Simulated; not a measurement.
## Charge state −1 of V_F in BaLiF3 (Pm-3m)

One charge state (−1) of a vacancy in BaLiF3 (Pm-3m), run in a cell of 40 host atoms with 1 F taken out.

Main program and level: unnamed code; plane-wave PAW DFT, PBEsol; relaxation and single points of a defect supercell at fixed charge in a uniform background.

### 1. Set-up

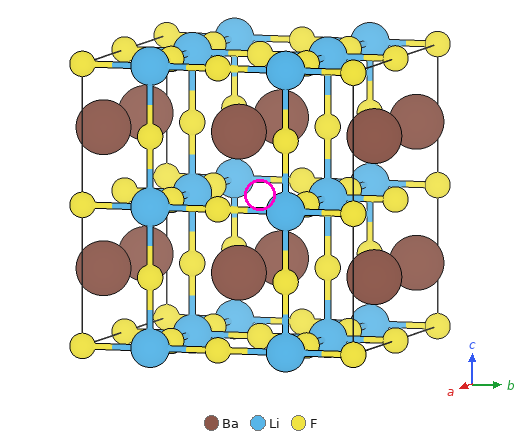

The starting structure, seen slightly off an axis (barium brown, lithium blue, fluorine yellow). A ring marks the centre wherever it is empty. Some periodic images of atoms are drawn too.

The cell holds 39 atoms: 8 Ba, 8 Li and 23 F. Its edges and angles: a = 7.917 Å, b = 7.917 Å, c = 7.917 Å, α = 90.0°, β = 90.0°, γ = 90.0°. It derives from BaLiF3 (space group Pm-3m). Nearest the centre at fractional (0.250, 0.500, 0.250): Li12 at 1.98 Å, Li2 at 1.98 Å, F13 at 2.80 Å, F14 at 2.80 Å, F32 at 2.80 Å, F18 at 2.80 Å, F9 at 2.80 Å, F3 at 2.80 Å. The cell carries charge −1.

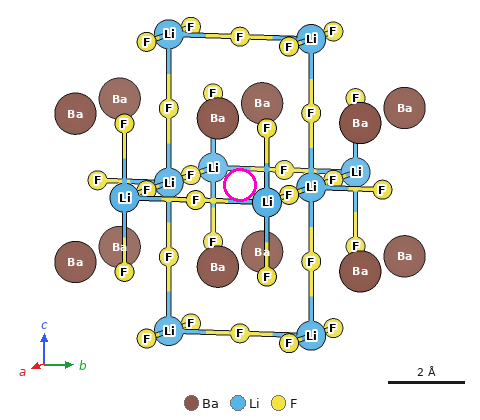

The atoms within 5 Å of the centre. A ring marks the centre wherever it is empty.

Coordinates:

```xyz
39
Lattice="7.9171 0.0000 0.0000 0.0000 7.9171 0.0000 0.0000 0.0000 7.9171" Properties=species:S:1:pos:R:3 pbc="T T T"
Ba    0.0000    0.0000    0.0000
Li    1.9793    1.9793    1.9793
F     0.0000    1.9793    1.9793
F     1.9793    1.9793    0.0000
F     1.9793    0.0000    1.9793
Ba    0.0000    0.0000    3.9585
Li    1.9793    1.9793    5.9378
F     0.0000    1.9793    5.9378
F     1.9793    1.9793    3.9585
F     1.9793    0.0000    5.9378
Ba    0.0000    3.9585    0.0000
Li    1.9793    5.9378    1.9793
F     0.0000    5.9378    1.9793
F     1.9793    5.9378    0.0000
Ba    0.0000    3.9585    3.9585
Li    1.9793    5.9378    5.9378
F     0.0000    5.9378    5.9378
F     1.9793    5.9378    3.9585
F     1.9793    3.9585    5.9378
Ba    3.9585    0.0000    0.0000
Li    5.9378    1.9793    1.9793
F     3.9585    1.9793    1.9793
F     5.9378    1.9793    0.0000
F     5.9378    0.0000    1.9793
Ba    3.9585    0.0000    3.9585
Li    5.9378    1.9793    5.9378
F     3.9585    1.9793    5.9378
F     5.9378    1.9793    3.9585
F     5.9378    0.0000    5.9378
Ba    3.9585    3.9585    0.0000
Li    5.9378    5.9378    1.9793
F     3.9585    5.9378    1.9793
F     5.9378    5.9378    0.0000
F     5.9378    3.9585    1.9793
Ba    3.9585    3.9585    3.9585
Li    5.9378    5.9378    5.9378
F     3.9585    5.9378    5.9378
F     5.9378    5.9378    3.9585
F     5.9378    3.9585    5.9378
```

The host's dielectric constants go in as inputs: 2.68 for the electrons alone, 15.74 with the ions, from a response run on this crystal (DFPT, PBEsol) at that run's own cell.

The cell's shortest repeat is 7.9 Å.

### 2. Relaxing the atoms, PBEsol

The atoms start from small random displacements, which break the site symmetry. Forces are taken at the zone centre alone. The cell holds 1 electron more than the neutral one, with a uniform background that keeps it neutral on the whole.

qm1.relax/input.yaml reads:

```yaml
crystal:
  lattice:
    - [3.95853372, 0.0, 0.0]
    - [0.0, 3.95853372, 0.0]
    - [0.0, 0.0, 3.95853372]
  atoms:
    - { symbol: Ba, position: [0.0, 0.0, 0.0] }
    - { symbol: Li, position: [0.5, 0.5, 0.5] }
    - { symbol: F, position: [0.0, 0.5, 0.5] }
    - { symbol: F, position: [0.5, 0.5, 0.0] }
    - { symbol: F, position: [0.5, 0.0, 0.5] }
  supercell: [2, 2, 2]
  defects: [{ vacancy: 14 }]
total_charge: -1
basis:
  ecutwfc: 420
  xc_grid: 2
hamiltonian:
  xc: pbesol
  pseudopotentials: { kind: paw, paw: { folder: soft_1 }, xc_functional: pbe }
kpoints:
  mp_grid: { grid: [1, 1, 1] }
scf:
  occupations: { method: fixed }
  max_iter: 60
output:
  forces: true
  charged_corrections: { epsilon: 2.68, static_epsilon: 15.74 }
relax:
  f_tol: 0.03
  max_steps: 80
  random_displacement: { seed: 2829 }
checkpoint:
  write: "../qm1.relax.run"
  compress: false
  write_wavefunctions: true
  write_every: 100000
```

Launch:

```console
dft run input.yaml --threads 4 --pin off --max-ram 15073MiB --backend cpu --events-out ev --progress --plain --runs-dir out
```

Numbers of over 12 decimals in the logs are rounded to 6 here.

Log:

```text
[... repeated set-up lines and file paths are left out, and long positions are rounded to six places ...]
Engine: dft, aarch64-unknown-linux-gnu
Pseudopotentials: kind: paw
Pseudopotential: Ba, paw, valence charge 10, recommended cutoff 420 eV (normal), soft_1/Ba.paw
Pseudopotential: Li, paw, valence charge 3, recommended cutoff 420 eV (normal), soft_1/Li.paw
Pseudopotential: F, paw, valence charge 7, recommended cutoff 420 eV (normal), soft_1/F.paw
Functional definition: PBEsol
  exchange = pbesol_x
  correlation = pbesol_c
Crystal: 39 atoms, lattice volume = 496.241 Å³
Basis set: ecut = 420 eV, 9771 PW (Γ), exchange–correlation on 108×108×108 points (8 copies of the dense FFT grid, shifted against one another)
Bands: 172, of which v1, the nominal top of the filled ones, is band 133 counted from 1 (132 counted from 0)
Symmetry: 1 space group operations
k-points: 1
Non-local potential: Ba, projectors of the file, l = 0: 3, l = 1: 2, l = 2: 2, l = 3: 2
Non-local potential: Li, projectors of the file, l = 0: 3, l = 1: 2, l = 2: 1
Non-local potential: F, projectors of the file, l = 0: 2, l = 1: 2, l = 2: 1
PAW form: soft (Blöchl's): semilocal exchange-correlation on the pseudo side does not see the compensation charge
PAW frozen core: Ba, regenerated for the run's functional, and the local potential with it (the file was generated under x = pbe(κ = 0.804, μ = 0.219515), c = pbe(β = 0.066725))
PAW frozen core: F, regenerated for the run's functional, and the local potential with it (the file was generated under x = pbe(κ = 0.804, μ = 0.219515), c = pbe(β = 0.066725))
PAW one-centre angular grid: Ba, 194 points (default); XC on 64 Gauss nodes
PAW one-centre angular grid: Li, 110 points (default); XC on 64 Gauss nodes
PAW one-centre angular grid: F, 110 points (default); XC on 64 Gauss nodes
Initial density: superposition of atomic densities (chi_scale 0.1, normalization cell, long waves kept (reshape's long-wave potential 0.23 eV rms))
Initial wavefunctions: pseudopotential atomic-orbital guess
Functional: x = pbesol(κ = 0.804, μ = 0.123457), c = pbesol(β = 0.046)
SCF iter   1: F=—  HF=-67027.764212 eV  |F-HF|=—  |Δ(HF+E_count)|=         —  Δρ=1.63e-1  dr2=1.25e2  ethr=3.10e-3  ⟨swp⟩=6.0  Hψ=607  notcnv=0  defer=37
preconditioner: auto → Resta (q_TF=auto, 2.459 Å⁻¹)  ε∞=4.2  [insulator: Δε(μ)=1.632 eV  Ē_g=14.266 eV  n_scr=122 (ndim 8)  ℏωp=25.5 eV  f_vac=0.000  ε∞_Penn≈4.2]
SCF iter   2: F=—  HF=-66998.092097 eV  |F-HF|=—  |Δ(HF+E_count)|=    2.97e1  Δρ=5.78e-2  dr2=1.12e1  ethr=3.10e-3  ⟨swp⟩=4.0  Hψ=389  notcnv=0  defer=37
SCF iter   3: F=—  HF=-66995.927422 eV  |F-HF|=—  |Δ(HF+E_count)|=    2.16e0  Δρ=1.95e-2  dr2=3.28e0  ethr=3.10e-3  ⟨swp⟩=4.0  Hψ=256  notcnv=0  defer=37
SCF iter   4: F=—  HF=-66994.997658 eV  |F-HF|=—  |Δ(HF+E_count)|=   9.30e-1  Δρ=4.47e-3  dr2=1.79e-1  ethr=1.23e-3  ⟨swp⟩=5.0  Hψ=429  notcnv=0  defer=37
SCF iter   5: F=—  HF=-66994.954625 eV  |F-HF|=—  |Δ(HF+E_count)|=   4.30e-2  Δρ=2.79e-3  dr2=2.58e-2  ethr=6.71e-5  ⟨swp⟩=4.0  Hψ=280  notcnv=0  defer=37
SCF iter   6: F=—  HF=-66994.949301 eV  |F-HF|=—  |Δ(HF+E_count)|=   5.32e-3  Δρ=9.40e-4  dr2=2.99e-3  ethr=9.68e-6  ⟨swp⟩=3.0  Hψ=260  notcnv=0  defer=37
SCF iter   7: F=—  HF=-66994.949472 eV  |F-HF|=—  |Δ(HF+E_count)|=   1.71e-4  Δρ=1.70e-4  dr2=2.27e-4  ethr=1.12e-6  ⟨swp⟩=2.0  Hψ=272  notcnv=0  defer=37
SCF iter   8: F=—  HF=-66994.949444 eV  |F-HF|=—  |Δ(HF+E_count)|=   2.77e-5  Δρ=7.20e-5  dr2=2.45e-5  ethr=8.55e-8  ⟨swp⟩=2.0  Hψ=273  notcnv=0  defer=37
SCF iter   9: F=-66994.949434 eV  HF=-66994.949442 eV  |F-HF|=8.46e-6  |Δ(HF+E_count)|=   1.67e-6  Δρ=5.95e-5  dr2=1.06e-5  ethr=8.46e-9  ⟨swp⟩=5.0  Hψ=512  notcnv=0
SCF 1 converged in 9 iterations: F = -66994.949434 eV  dr2 = 1.06e-5
  greatest PAW one-centre occupation: 1.000 electrons in one spin orbital (limit 2), on the Li atom at site 35 (counted from 0), in its partial waves of l = 0
relax step   1: F+E_penalty+E_count = -66994.94943378 eV  Δ(F+E_penalty+E_count) = +0.000e0 eV  max|allowed force component| = 5.263e-1 eV/Å  Δτ_max = 0.0000 Å  (9 SCF iters, dr2 threshold 2.25e-5 eV, accepted)
[... the SCF cycles and remarks between the steps are left out from here to the last step ...]
relax step   2: F+E_penalty+E_count = -66994.89428202 eV  Δ(F+E_penalty+E_count) = +5.515e-2 eV  max|allowed force component| = 1.124e0 eV/Å  Δτ_max = 0.1950 Å  (7 SCF iters, dr2 threshold 1.73e-5 eV, rejected (line search))
relax step   3: F+E_penalty+E_count = -66995.38518009 eV  Δ(F+E_penalty+E_count) = -4.357e-1 eV  max|allowed force component| = 1.318e-1 eV/Å  Δτ_max = 0.0975 Å  (9 SCF iters, accepted)
relax step   4: F+E_penalty+E_count = -66995.40292458 eV  Δ(F+E_penalty+E_count) = -1.774e-2 eV  max|allowed force component| = 5.254e-2 eV/Å  Δτ_max = 0.0734 Å  (6 SCF iters, dr2 threshold 1.09e-6 eV, accepted)
SCF iter   1: F=—  HF=-66995.404962 eV  |F-HF|=—  |Δ(HF+E_count)|=         —  Δρ=1.00e-3  dr2=3.05e-3  ethr=1.31e-5  ⟨swp⟩=5.0  Hψ=357  notcnv=0  defer=37
SCF iter   2: F=—  HF=-66995.405016 eV  |F-HF|=—  |Δ(HF+E_count)|=   5.44e-5  Δρ=5.20e-4  dr2=8.67e-4  ethr=1.15e-6  ⟨swp⟩=2.0  Hψ=181  notcnv=0  defer=37
SCF iter   3: F=—  HF=-66995.405101 eV  |F-HF|=—  |Δ(HF+E_count)|=   8.45e-5  Δρ=1.33e-4  dr2=6.15e-5  ethr=3.26e-7  ⟨swp⟩=2.0  Hψ=268  notcnv=0  defer=36
SCF iter   4: F=—  HF=-66995.405391 eV  |F-HF|=—  |Δ(HF+E_count)|=   2.90e-4  Δρ=4.46e-5  dr2=7.49e-6  ethr=2.31e-8  ⟨swp⟩=2.0  Hψ=274  notcnv=0  defer=31
SCF iter   5: F=—  HF=-66995.405392 eV  |F-HF|=—  |Δ(HF+E_count)|=   4.02e-7  Δρ=1.30e-5  dr2=6.81e-7  ethr=2.81e-9  ⟨swp⟩=2.0  Hψ=268  notcnv=0  defer=31
SCF iter   6: F=—  HF=-66995.405392 eV  |F-HF|=—  |Δ(HF+E_count)|=   1.43e-7  Δρ=7.02e-6  dr2=1.54e-7  ethr=3.76e-11  ⟨swp⟩=4.0  Hψ=535  notcnv=0
SCF iter   7: F=-66995.405392 eV  HF=-66995.405392 eV  |F-HF|=2.43e-9  |Δ(HF+E_count)|=   3.36e-9  Δρ=1.35e-6  dr2=7.37e-9  ethr=3.76e-11  ⟨swp⟩=4.0  Hψ=505  notcnv=0
SCF 5 converged in 7 iterations: F = -66995.405392 eV  dr2 = 7.37e-9
relax step   5: F+E_penalty+E_count = -66995.40539166 eV  Δ(F+E_penalty+E_count) = -2.467e-3 eV  max|allowed force component| = 5.342e-3 eV/Å  Δτ_max = 0.0238 Å  (7 SCF iters, accepted)
NSCF: frozen V_eff on 1 k-points
the band table was solved once a step of the walk had ended and its energy, with any forces and stress, was formed, with the checks that follow a solve (922 applications of the Hamiltonian). They found nothing against the state; [...]
SCF converged after 7 iterations
Free energy (F): -66995.405392 eV
Harris-Foulkes:  -66995.405392 eV  (|F-HF|=2.43e-9)
Internal energy: -66995.405392 eV  (E = F + TS)
E sigma→0 (E₀):  -66995.405392 eV
Fermi energy:    10.690841 eV
--- Per-component energies (eV) ---
  E_band       = -1161.304531
  E_kinetic    = 5990.481439
  E_local      = -15441.006097  (includes V_loc(G=0)·N_el)
  E_nonlocal   = 2615.528917
  E_hartree    = 5616.413827
  E_xc         = -3421.756765
  E_vxc        = -3413.861101  (∫ρ·V_xc dr)
  E_paw        = -45619.259115  (= ΣΔE_a)
  E_vpaw       = -2145.297561  (= ΣTr[D̂ρ^β])
  E_aug_tail   = 0.018410  (compensation charges beyond the density's cutoff)
  E_ewald      = -16738.013689
  E_core_change = 2.187681  (= ΣΔE_core)
  E_smearing   = -0.000000  (= −TS)
  E_closure    = -0.000000  (closes the sum)
  E_deformation_potential = -18.134403  (in the stress; not in F)
  Σ components = -66995.405392   (vs F -66995.405392, Δ=0.00e0)
--- Forces (eV/Å), atoms counted from 1 ---
  atom   1  Ba     0.00259255     0.00097403     0.00126529
  atom   2  Li    -0.00000040    -0.00374040    -0.00080717
  atom   3  F     -0.00074308    -0.00115384    -0.00014431
  atom   4  F     -0.00082081    -0.00071282    -0.00138894
  atom   5  F     -0.00130395     0.00041307    -0.00005681
  atom   6  Ba     0.00149129     0.00083794    -0.00167443
  atom   7  Li     0.00029254    -0.00016434    -0.00005667
  atom   8  F     -0.00147534    -0.00032642     0.00005123
  atom   9  F      0.00030267    -0.00043049     0.00244787
  atom  10  F     -0.00146712    -0.00068002     0.00082370
  atom  11  Ba     0.00441988    -0.00051369     0.00441257
  atom  12  Li     0.00138719     0.00448849    -0.00017563
  atom  13  F     -0.00137183     0.00039957    -0.00013228
  atom  14  F     -0.00128124     0.00028533    -0.00039214
  atom  15  Ba     0.00475657    -0.00056597    -0.00534323
  atom  16  Li     0.00014279     0.00046309    -0.00066231
  atom  17  F     -0.00083791     0.00047784    -0.00034166
  atom  18  F     -0.00052088     0.00006531     0.00137453
  atom  19  F     -0.00229891     0.00007331    -0.00087737
  atom  20  Ba    -0.00162275     0.00131107     0.00213193
  atom  21  Li    -0.00106722    -0.00107821    -0.00096386
  atom  22  F      0.00150863    -0.00218678    -0.00056071
  atom  23  F      0.00139501     0.00019975    -0.00039243
  atom  24  F      0.00130457     0.00018371    -0.00108449
  atom  25  Ba    -0.00175045     0.00123367    -0.00351666
  atom  26  Li    -0.00099225    -0.00013211     0.00008381
  atom  27  F     -0.00041970    -0.00044558     0.00005024
  atom  28  F      0.00182924    -0.00064072     0.00185751
  atom  29  F     -0.00092988     0.00066880     0.00222672
  atom  30  Ba    -0.00250328    -0.00031674     0.00085794
  atom  31  Li    -0.00120089     0.00084899    -0.00052188
  atom  32  F      0.00189664     0.00004957     0.00024142
  atom  33  F      0.00098546    -0.00022924    -0.00014047
  atom  34  F      0.00021527    -0.00063583     0.00027813
  atom  35  Ba    -0.00388836    -0.00102321    -0.00081315
  atom  36  Li    -0.00078731    -0.00125448     0.00014573
  atom  37  F     -0.00045747     0.00132075    -0.00020686
  atom  38  F      0.00059896     0.00058727     0.00171021
  atom  39  F      0.00253707     0.00134459     0.00025131
  max |Σ_I F_I| component: 8.47e-5 eV/Å
--- Charged-cell corrections in eV (Makov–Payne, q = -1.000 e, ε = 15.740) ---
  F (periodic)     = -66995.405392  (uncorrected; the corrections below are reported, never added to it)
  E_corr1          = +0.163930  (monopole, q²α_M/2εL)
  F Makov-Payne    = -66995.241462  (F + E_corr1; no measured alignment; for a localised charge, not one spread in a band: unchecked)
  no potential alignment in this run, which stands beside a crystal: run the host's input off dft write-host-input, and read the two finished runs by dft place-levels (neither reads a slab, a wire or a sheet, whose cell leaves a vacuum)
--- Band table (eV) ---
  k-point 0: bands = ["-35.3169", "-35.3168", "-35.3152", "-35.3150", [... 164 left out ...] "15.8564", "16.3296", "16.3467", "16.3664"]
--- Relaxed structure (5 steps of the walk, 4 accepted, 0 SCFs on fresh bases) ---
  F+E_penalty+E_count = -66995.40539166 eV   max|allowed force component| = 5.342e-3 eV/Å
  atoms:
    - { symbol: Ba, position: [-0.000874, -0.000136, -0.000375] }
    - { symbol: Li, position: [0.248988, 0.252923, 0.249527] }
    - { symbol: F, position: [-0.001937, 0.244163, 0.249478] }
    - { symbol: F, position: [0.249026, 0.244255, -0.001417] }
    - { symbol: F, position: [0.249155, -0.000133, 0.249462] }
    - { symbol: Ba, position: [-0.000842, -0.000138, 0.499352] }
    - { symbol: Li, position: [0.249053, 0.247933, 0.749489] }
    - { symbol: F, position: [5.7548712826748195e-5, 0.246592, 0.749496] }
    - { symbol: F, position: [0.248966, 0.244233, 0.500376] }
    - { symbol: F, position: [0.248968, -0.000120, 0.749472] }
    - { symbol: Ba, position: [0.000924, 0.499869, 0.001418] }
    - { symbol: Li, position: [0.248944, 0.746796, 0.249496] }
    - { symbol: F, position: [-0.001903, 0.755626, 0.249470] }
    - { symbol: F, position: [0.249040, 0.755500, -0.001454] }
    - { symbol: Ba, position: [0.000918, 0.499878, 0.497615] }
    - { symbol: Li, position: [0.249056, 0.751791, 0.749515] }
    - { symbol: F, position: [5.283856506549414e-5, 0.753128, 0.749513] }
    - { symbol: F, position: [0.249002, 0.755524, 0.500413] }
    - { symbol: F, position: [0.249237, 0.499863, 0.749510] }
    - { symbol: Ba, position: [0.498866, -0.000153, -0.000361] }
    - { symbol: Li, position: [0.749026, 0.247958, 0.249524] }
    - { symbol: F, position: [0.499910, 0.244455, 0.249521] }
    - { symbol: F, position: [0.748956, 0.246310, 0.000491] }
    - { symbol: F, position: [0.748839, -0.000128, 0.249629] }
    - { symbol: Ba, position: [0.498881, -0.000149, 0.499395] }
    - { symbol: Li, position: [0.749000, 0.253208, 0.749462] }
    - { symbol: F, position: [0.498026, 0.246306, 0.749470] }
    - { symbol: F, position: [0.748964, 0.246584, 0.498421] }
    - { symbol: F, position: [0.749219, -0.000155, 0.749254] }
    - { symbol: Ba, position: [0.497016, 0.499864, 0.001519] }
    - { symbol: Li, position: [0.749042, 0.751810, 0.249496] }
    - { symbol: F, position: [0.499903, 0.755386, 0.249481] }
    - { symbol: F, position: [0.748987, 0.753425, 0.000480] }
    - { symbol: F, position: [0.749124, 0.499910, 0.249353] }
    - { symbol: Ba, position: [0.497060, 0.499892, 0.497465] }
    - { symbol: Li, position: [0.749011, 0.746556, 0.749467] }
    - { symbol: F, position: [0.498043, 0.753385, 0.749484] }
    - { symbol: F, position: [0.749016, 0.753157, 0.498421] }
    - { symbol: F, position: [0.748714, 0.499840, 0.749559] }
```

Wall time 12 s (4 threads of Arm Neoverse V1, shared host); peak memory 0.61 GiB; 43 s of CPU time.

The steps of the relaxation:

```
step  energy less that of the first step (eV)  largest force component (eV/Å)
   1                                   0.0000                          0.5263
   2                                   0.0552                          1.1244
   3                                  -0.4357                          0.1318
   4                                  -0.4535                          0.0525
   5                                  -0.4560                          0.0053
```

Relaxation step 2 was tried and not accepted.

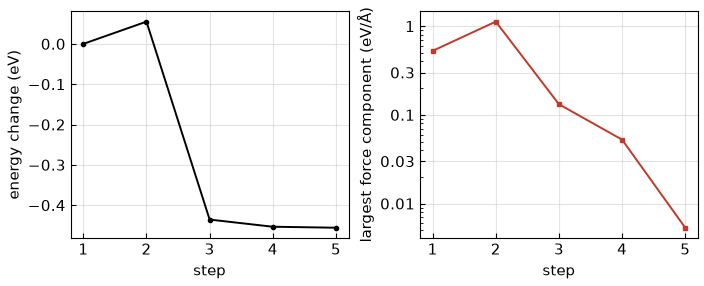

Energy and largest force along the relaxation.

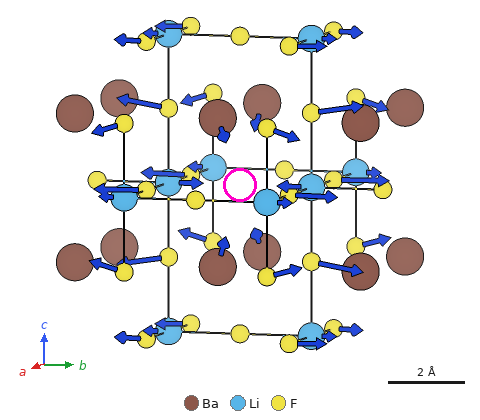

Displacements in the relaxation from the typed sites near the centre, exaggerated, the mean shift taken out; the longest in the cell stands for 0.05 Å. A ring marks the centre wherever it is empty.

The atoms that moved most (Å, from the sites as typed, ahead of the random displacement, the mean shift of all atoms taken out):

| atom | dx | dy | dz | length |
| --- | --- | --- | --- | --- |
| F13 | -0.007 | 0.046 | 0.000 | 0.046 |
| F3 | -0.008 | -0.045 | 0.000 | 0.046 |
| F18 | 0.000 | 0.045 | 0.007 | 0.045 |
| F9 | 0.000 | -0.045 | 0.007 | 0.045 |
| F14 | 0.000 | 0.045 | -0.007 | 0.045 |
| F4 | 0.000 | -0.044 | -0.007 | 0.045 |
| F32 | 0.007 | 0.044 | 0.000 | 0.044 |
| F22 | 0.007 | -0.043 | 0.000 | 0.043 |

The relaxed structure:

```xyz
39
Lattice="7.9171 0.0000 0.0000 0.0000 7.9171 0.0000 0.0000 0.0000 7.9171" Properties=species:S:1:pos:R:3 pbc="T T T"
Ba   -0.0069   -0.0011   -0.0030
Li    1.9713    2.0024    1.9755
F    -0.0153    1.9331    1.9751
F     1.9716    1.9338   -0.0112
F     1.9726   -0.0010    1.9750
Ba   -0.0067   -0.0011    3.9534
Li    1.9718    1.9629    5.9338
F     0.0005    1.9523    5.9338
F     1.9711    1.9336    3.9615
F     1.9711   -0.0009    5.9336
Ba    0.0073    3.9575    0.0112
Li    1.9709    5.9124    1.9753
F    -0.0151    5.9823    1.9751
F     1.9717    5.9813   -0.0115
Ba    0.0073    3.9576    3.9396
Li    1.9718    5.9520    5.9340
F     0.0004    5.9626    5.9339
F     1.9714    5.9815    3.9618
F     1.9732    3.9575    5.9339
Ba    3.9496   -0.0012   -0.0029
Li    5.9301    1.9631    1.9755
F     3.9578    1.9354    1.9755
F     5.9295    1.9500    0.0039
F     5.9286   -0.0010    1.9763
Ba    3.9497   -0.0012    3.9537
Li    5.9299    2.0047    5.9335
F     3.9429    1.9500    5.9336
F     5.9296    1.9522    3.9460
F     5.9316   -0.0012    5.9319
Ba    3.9349    3.9575    0.0120
Li    5.9302    5.9521    1.9753
F     3.9578    5.9804    1.9752
F     5.9298    5.9649    0.0038
F     5.9309    3.9578    1.9741
Ba    3.9353    3.9577    3.9385
Li    5.9300    5.9105    5.9336
F     3.9430    5.9646    5.9337
F     5.9300    5.9628    3.9460
F     5.9276    3.9573    5.9343
```

The largest force component ends at 0.0053 eV/Å, within the tolerance of 0.03 eV/Å. The energy fell by 0.46 eV, counted from the randomly displaced start.

Neighbours of the ideal centre at the end:

```csv
atom,distance (Å)
Li12,1.954
Li2,1.956
Ba35,2.768
Ba30,2.774
Ba15,2.781
Ba11,2.786
F32,2.829
F22,2.830
F18,2.832
F9,2.834
F14,2.838
F4,2.839
F13,2.841
F3,2.843
```

(Part 1 of 2 ends here.)

[Logs are printed without paths, hosts, clocks, repeated set-up lines and the standing remarks that a program may print on its own settings, such as how far it seeks lower states.]

[Hosts, paths, dates, database ids (printed as entryN), source tags and the programs' standing remarks are cut or masked in the printed files.]

[A defect's name tells the site on which it was built; relaxed atoms can leave that site.]

[For some hosts the program warned that the k-mesh of the response run may be too coarse for force constants and the static dielectric constant; such warnings are not shown here.]
